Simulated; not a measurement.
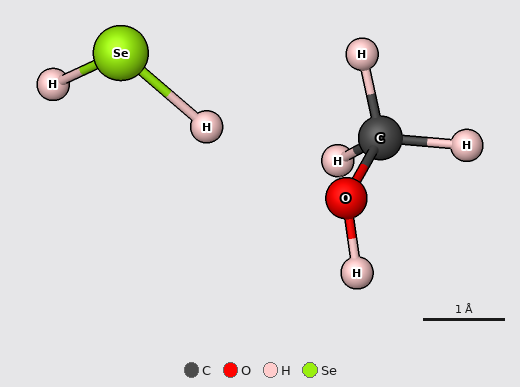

Fig. 1: The input geometry (ball-and-stick view, seen at a tilt). Bond lengths as drawn: C–H 1.09 to 1.10 Å, C–O 1.41 Å, H–O 0.96 Å and H–Se 1.47 Å.

## Run report: CH$_{6}$OSe, single-point calculation

System: CH$_{6}$OSe, SMILES CO.[SeH2].
Method: RKS PBE0-D4/def2-TZVPPD.

The geometry is a complex of two molecules. The geometry comes from this level: PBE0-D4/def2-TZVP.

**Input file**
```yaml
crystal:
  periodic: [false, false, false]
  atoms:
    - {symbol: C, position_ang: [-0.344083, 0.219948, -1.258428]}
    - {symbol: O, position_ang: [0.715603, -0.492727, -0.652667]}
    - {symbol: H, position_ang: [-0.422860, 1.174079, -0.737137]}
    - {symbol: H, position_ang: [-1.302241, -0.303295, -1.163092]}
    - {symbol: H, position_ang: [-0.149194, 0.417688, -2.318371]}
    - {symbol: H, position_ang: [0.776050, -1.363171, -1.051673]}
    - {symbol: Se, position_ang: [0.613641, 0.568267, 2.745339]}
    - {symbol: H, position_ang: [0.736453, -0.051061, 1.413461]}
    - {symbol: H, position_ang: [-0.623270, -0.169827, 3.022466]}
basis:
  gaussian: {orbitals: "def2-TZVPPD.json"}
hamiltonian: {xc: pbe0, dispersion: d4}
output: {orbitals: {seedname: orbitals}}
```

Launch command:
```bash
dft run in.yaml --threads 4 --pin off --events-out ev --progress --plain --max-ram 9574MiB
```

**Log**
```
Functional definition: PBE0
  name "PBE0"
  cite "Adamo & Barone, J. Chem. Phys. 110, 6158 (1999) doi:10.1063/1.478522"
  cite "Perdew, Burke & Ernzerhof, Phys. Rev. Lett. 77, 3865 (1996) doi:10.1103/PhysRevLett.77.3865"
  parent pbe
  parameter a = 0.25
  parameter kappa = 0.804
  parameter beta = 0.06672455060314922
  exchange = (1 - a)*pbe_x(kappa = kappa, mu = beta*pi^2/3) + a*exact_x
  correlation = pbe_c(beta = beta)
1165 factors; their error is unknown
mean field evaluation 1: about -68516.4968 eV, gradient 4.8e1 eV
mean field evaluation 2: about -68512.6372 eV, gradient 6.7e1 eV
mean field evaluation 4: about -68520.9314 eV, gradient 2.7e0 eV
mean field evaluation 8: about -68521.2282 eV, gradient 8.9e-2 eV
mean field -68521.22816833 eV, -2518.1086898294 hartree, gradient 5.2e-5 eV, S^2 0.000000; 0 other end points of the search recorded, 0 dependent functions left out
reference -68521.22821357 eV, -2518.1086914920 hartree; 27, 27 occupied and 209, 209 virtual orbitals, 1165 factors
Total energy: -68521.31515137 eV, -2518.1118863972 hartree
```

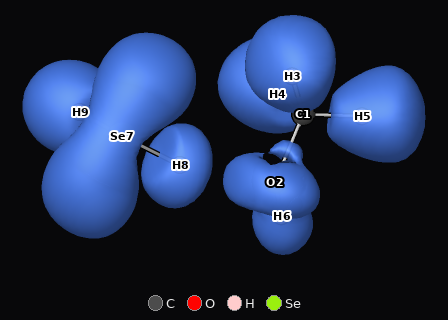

Fig. 2: Isosurface of the ELF at 0.8 (blue), seen at a tilt. Core shells and regions of very low density are left out. Along the contacts the grid gives the following. O2···H8 (2.11 Å): the ELF is only about 0.05 between them (a non-bonded, intermolecular contact). C–O (1.41 Å): the ELF peaks at about 0.90 between the atoms (a shared but strongly polarised pair).

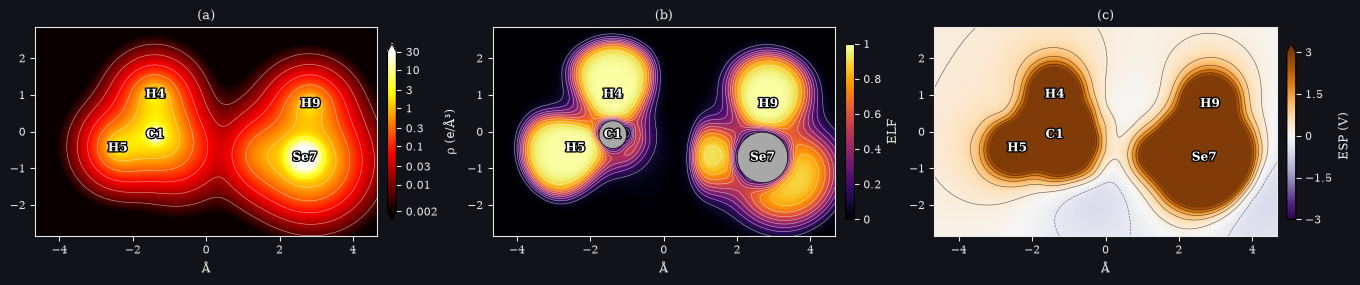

Fig. 3: (a) total electron density; (b) electron localisation function; (c) electrostatic potential on the plane of atoms H4, C1 and H5. Grey discs, where drawn, cover atomic cores. The section cuts through C, H and Se sites.

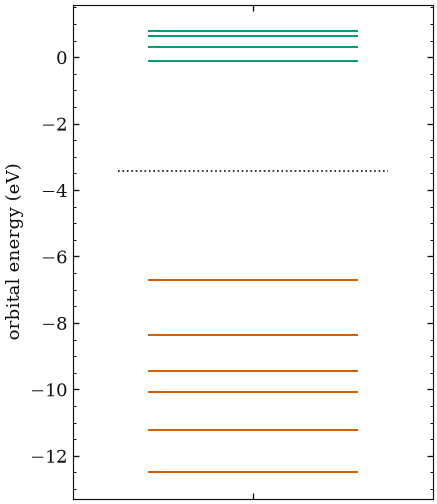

Fig. 4: Orbital energies near the frontier; the dotted line parts filled from empty levels, and levels within 0.02 eV of each other stand side by side. Highest filled −6.70 eV, lowest empty −0.13 eV, 6.57 eV apart.

**Summary**

```json
{"quantity": "outcome", "value": "converged"}
{"quantity": "total energy", "value": "−68521.3152 eV"}
{"quantity": "mean-field energy", "value": "−68521.2282 eV"}
{"quantity": "dispersion energy", "value": "−0.0869 eV"}
{"quantity": "SCF solution under orbital rotations", "value": "stable"}
{"quantity": "HOMO", "value": "−6.70 eV"}
{"quantity": "LUMO", "value": "−0.13 eV"}
{"quantity": "hardware", "value": "4 threads of AMD EPYC, 15 GiB of memory available, shared host"}
{"quantity": "wall time", "value": "0.95 s (CPU time 3.2 s)"}
{"quantity": "peak memory", "value": "0.53 GiB"}
```
